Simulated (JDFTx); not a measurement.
# KBr: band-structure run

The run: band-structure run of KBr (Fm-3m, 2 atoms in the cell). Method and program: Kohn-Sham DFT of a periodic cell, HLE16, PseudoDojo-SR-PBE-0.5-standard, no spin polarisation (JDFTx 1.7.0 (patched build)).

The structure derives from an entry of the Crystallography Open Database.

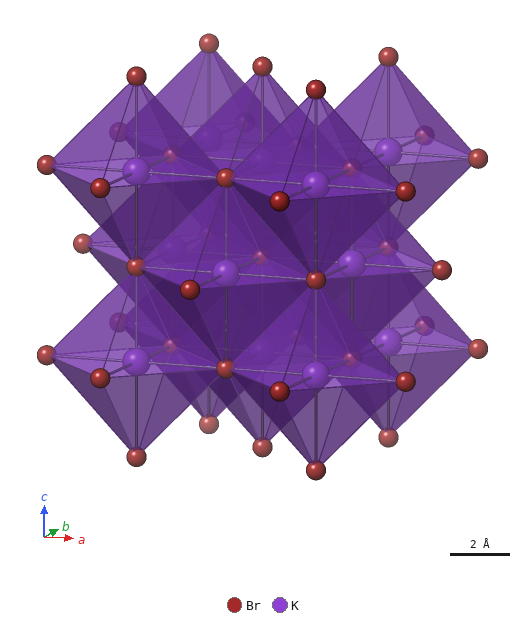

Figure 1. The input geometry (polyhedral view of the cell 4 times as large as that of the calculation, set on its symmetry axes, seen slightly off an axis; polyhedra are completed across the faces of the cell).

Input:
```
lattice \
    0.0000000000     3.3000000000     3.3000000000 \
    3.3000000000     0.0000000000     3.3000000000 \
    3.3000000000     3.3000000000     0.0000000000
latt-scale 1.889726124626 1.889726124626 1.889726124626
coords-type Lattice
ion Br     0.5000000000     0.5000000000     0.5000000000 1
ion K      0.0000000000     0.0000000000     0.0000000000 1

ion-species pseudo/Br.upf
ion-species pseudo/K.upf
elec-cutoff 37 296
elec-ex-corr gga-hle16
elec-smearing Fermi 0.0018374661
elec-n-bands 14
electronic-minimize nIterations 30 energyDiffThreshold 1e-06
davidson-band-ratio 1.3
forces-output-coords Cartesian
include path.kpoints
symmetries none
fix-electron-density run.$VAR

dump-name bands.$VAR
dump End Ecomponents EigStats BandEigs Kpoints Forces
```

File path.kpoints:
```
kpoint +0.0000000000 +0.0000000000 +0.0000000000 0.020000000000
kpoint +0.0714285714 +0.0000000000 +0.0714285714 0.020000000000
kpoint +0.1428571429 +0.0000000000 +0.1428571429 0.020000000000
kpoint +0.2142857143 +0.0000000000 +0.2142857143 0.020000000000
kpoint +0.2857142857 +0.0000000000 +0.2857142857 0.020000000000
kpoint +0.3571428571 +0.0000000000 +0.3571428571 0.020000000000
kpoint +0.4285714286 +0.0000000000 +0.4285714286 0.020000000000
kpoint +0.5000000000 +0.0000000000 +0.5000000000 0.020000000000
kpoint +0.5000000000 +0.0833333333 +0.5833333333 0.020000000000
kpoint +0.5000000000 +0.1666666667 +0.6666666667 0.020000000000
kpoint +0.5000000000 +0.2500000000 +0.7500000000 0.020000000000
kpoint +0.4375000000 +0.3125000000 +0.7500000000 0.020000000000
kpoint +0.3750000000 +0.3750000000 +0.7500000000 0.020000000000
kpoint +0.3281250000 +0.3281250000 +0.6562500000 0.020000000000
kpoint +0.2812500000 +0.2812500000 +0.5625000000 0.020000000000
kpoint +0.2343750000 +0.2343750000 +0.4687500000 0.020000000000
kpoint +0.1875000000 +0.1875000000 +0.3750000000 0.020000000000
kpoint +0.1406250000 +0.1406250000 +0.2812500000 0.020000000000
kpoint +0.0937500000 +0.0937500000 +0.1875000000 0.020000000000
kpoint +0.0468750000 +0.0468750000 +0.0937500000 0.020000000000
kpoint +0.0000000000 +0.0000000000 +0.0000000000 0.020000000000
kpoint +0.0833333333 +0.0833333333 +0.0833333333 0.020000000000
kpoint +0.1666666667 +0.1666666667 +0.1666666667 0.020000000000
kpoint +0.2500000000 +0.2500000000 +0.2500000000 0.020000000000
kpoint +0.3333333333 +0.3333333333 +0.3333333333 0.020000000000
kpoint +0.4166666667 +0.4166666667 +0.4166666667 0.020000000000
kpoint +0.5000000000 +0.5000000000 +0.5000000000 0.020000000000
kpoint +0.5250000000 +0.4500000000 +0.5250000000 0.020000000000
kpoint +0.5500000000 +0.4000000000 +0.5500000000 0.020000000000
kpoint +0.5750000000 +0.3500000000 +0.5750000000 0.020000000000
kpoint +0.6000000000 +0.3000000000 +0.6000000000 0.020000000000
kpoint +0.6250000000 +0.2500000000 +0.6250000000 0.020000000000
kpoint +0.5625000000 +0.2500000000 +0.6875000000 0.020000000000
kpoint +0.5000000000 +0.2500000000 +0.7500000000 0.020000000000
kpoint +0.5000000000 +0.2916666667 +0.7083333333 0.020000000000
kpoint +0.5000000000 +0.3333333333 +0.6666666667 0.020000000000
kpoint +0.5000000000 +0.3750000000 +0.6250000000 0.020000000000
kpoint +0.5000000000 +0.4166666667 +0.5833333333 0.020000000000
kpoint +0.5000000000 +0.4583333333 +0.5416666667 0.020000000000
kpoint +0.5000000000 +0.5000000000 +0.5000000000 0.020000000000
kpoint +0.4791666667 +0.4791666667 +0.5416666667 0.020000000000
kpoint +0.4583333333 +0.4583333333 +0.5833333333 0.020000000000
kpoint +0.4375000000 +0.4375000000 +0.6250000000 0.020000000000
kpoint +0.4166666667 +0.4166666667 +0.6666666667 0.020000000000
kpoint +0.3958333333 +0.3958333333 +0.7083333333 0.020000000000
kpoint +0.3750000000 +0.3750000000 +0.7500000000 0.020000000000
kpoint +0.6250000000 +0.2500000000 +0.6250000000 0.020000000000
kpoint +0.5833333333 +0.1666666667 +0.5833333333 0.020000000000
kpoint +0.5416666667 +0.0833333333 +0.5416666667 0.020000000000
kpoint +0.5000000000 +0.0000000000 +0.5000000000 0.020000000000
```

Run on 1 thread of Intel Xeon (Granite Rapids), 16 GiB of memory available, shared host.

Run as:
```bash
jdftx -c 1 -i bands.in -o bands.out
```

Output:
```
*************** JDFTx 1.7.0 (patched build) ***************

Input parsed successfully to the following command list (including defaults):
[... the input with its defaults ...]

---------- Initializing the Grid ----------
R =
[            0       6.2361       6.2361  ]
[       6.2361            0       6.2361  ]
[       6.2361       6.2361            0  ]
unit cell volume = 485.03
G =
[  -0.503776   0.503776   0.503776  ]
[   0.503776  -0.503776   0.503776  ]
[   0.503776   0.503776  -0.503776  ]
Minimum fftbox size, Smin = [  72  72  72  ]
Chosen fftbox size, S = [  72  72  72  ]

---------- Initializing tighter grid for wavefunction operations ----------
R =
[            0       6.2361       6.2361  ]
[       6.2361            0       6.2361  ]
[       6.2361       6.2361            0  ]
unit cell volume = 485.03
G =
[  -0.503776   0.503776   0.503776  ]
[   0.503776  -0.503776   0.503776  ]
[   0.503776   0.503776  -0.503776  ]
Minimum fftbox size, Smin = [  52  52  52  ]
Chosen fftbox size, S = [  54  54  54  ]

---------- Exchange Correlation functional ----------
Initialized LibXC exchange-correlation functional 'high local exchange 2016'

---------- Setting up pseudopotentials ----------
Width of ionic core gaussian charges (only for fluid interactions / plotting) set to 0

Reading pseudopotential file 'pseudo/Br.upf':
  'Br' pseudopotential, 'PBE' functional
  Generated using ONCVPSP code by D. R. Hamann
  7 valence electrons, 2 orbitals, 6 projectors, 1001 radial grid points, with lMax = 2
    4S    l: 0   occupation:  2.0   eigenvalue: -0.739928
    4P    l: 1   occupation:  5.0   eigenvalue: -0.288839
  Core radius for overlap checks: 1.88 bohrs.

Reading pseudopotential file 'pseudo/K.upf':
  'K' pseudopotential, 'PBE' functional
  Generated using ONCVPSP code by D. R. Hamann
  9 valence electrons, 3 orbitals, 6 projectors, 1001 radial grid points, with lMax = 2
    3S    l: 0   occupation:  2.0   eigenvalue: -1.298836
    3P    l: 1   occupation:  6.0   eigenvalue: -0.691386
    4S    l: 0   occupation:  1.0   eigenvalue: -0.085223
  WARNING: large normalization error in atomic orbital 2s (integral: 0.980832).
  Core radius for overlap checks: 1.56 bohrs.

Initialized 2 species with 2 total atoms.

Folded 50 k-points by 1x1x1 to 50 k-points.

---------- Setting up k-points, bands, fillings ----------
No reducable k-points.
Computing the number of bands and number of electrons
Calculating initial fillings.
nElectrons:  16.000000   nBands: 14   nStates: 50

----- Setting up reduced wavefunction bases (one per k-point) -----
average nbasis = 5206.640 , ideal nbasis = 5213.928

---------- Setting up ewald sum ----------
Optimum gaussian width for ewald sums = 2.832327 bohr.
Real space sum over 1331 unit cells with max indices [  5  5  5  ]
Reciprocal space sum over 2197 terms with max indices [  6  6  6  ]

---------- Allocating electronic variables ----------
Reading n from file 'run.n' ... done
Initializing wave functions:  linear combination of atomic orbitals
Note: number of bands (14) exceeds available atomic orbitals (9)

----------- Band structure minimization -------------
Minimization will be done independently for each quantum number.

---- Minimization of quantum number:     0  [ +0.0000000 +0.0000000 +0.0000000 ]  0.040000000 ----
BandDavidson: Iter:   0  Eband: +0.008386687848101
BandDavidson: Iter:   1  Eband: -0.026808236598042  dEband: -3.519492e-02
BandDavidson: Iter:   2  Eband: -0.038046468129111  dEband: -1.123823e-02
BandDavidson: Iter:   3  Eband: -0.042293776970483  dEband: -4.247309e-03
[... 1130 lines of inner loops ...]
BandDavidson: Iter:  21  Eband: -0.049133753898979  dEband: -1.383391e-06
BandDavidson: Iter:  22  Eband: -0.049134643266236  dEband: -8.893673e-07
BandDavidson: Converged (dEband<1.000000e-06)
	FillingsUpdate:  mu: +0.100000000  nElectrons: 16.000000

Dumping 'bands.eigStats' ...
	eMin: -1.117296 at state 20 ( [ +0.000000 +0.000000 +0.000000 ] spin 0 )
	HOMO: -0.023576 at state 20 ( [ +0.000000 +0.000000 +0.000000 ] spin 0 )
	mu  : +0.100000
	LUMO: +0.222115 at state 0 ( [ +0.000000 +0.000000 +0.000000 ] spin 0 )
	eMax: +0.385063 at state 35 ( [ +0.500000 +0.333333 -0.333333 ] spin 0 )
	HOMO-LUMO gap: +0.245691
	Optical gap  : +0.245691 at state 0 ( [ +0.000000 +0.000000 +0.000000 ] spin 0 )
Done!
```

Results in brief:

| quantity | value |
| --- | --- |
| outcome | converged |
| space group (tolerance 0.01 Å) | Fm-3m (225) |
| electrons treated | 16 |
| gap on the band path | 6.69 eV |
| wall time | 70 s |
| peak memory | 0.15 GiB |

Notes on the run: WARNING: large normalization error in atomic orbital 2s (integral: 0.980832).
